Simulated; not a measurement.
# Atoms in NiC₂N₂S₂

NiC₂N₂S₂ (space group C2/m, No. 12); a = 10.383 Å, b = 3.607 Å, c = 6.052 Å and β = 106.0°. This is the relaxed structure, by PBE with D4 dispersion.

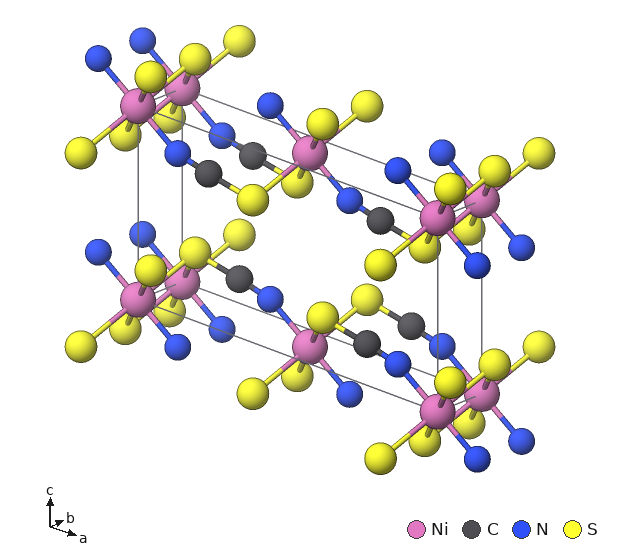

The frame is the conventional cell. Atoms beyond the cell are drawn where they complete the neighbours of those inside.

**How many N or S atoms surround each Ni, and how are they arranged?** Four S and two N, at the corners of a distorted octahedron, two at 1.93 Å and four at 2.49 Å.

**How many N or S atoms surround each C, and how are they arranged?** One N and one S, in a straight line, one at 1.17 Å and one at 1.65 Å.

**And seen from N: to which atoms is it bound?** To one C and one Ni.

**And seen from S: to which atoms is it bound?** To one C and two Ni.

Run time: 5.1 min on 4 threads of Arm Neoverse V1, shared host (cell relaxation, PBE+D4, spin-polarised, NiC2S2N2, 7 atoms, k-mesh 10×10×6, cutoff 420 eV).
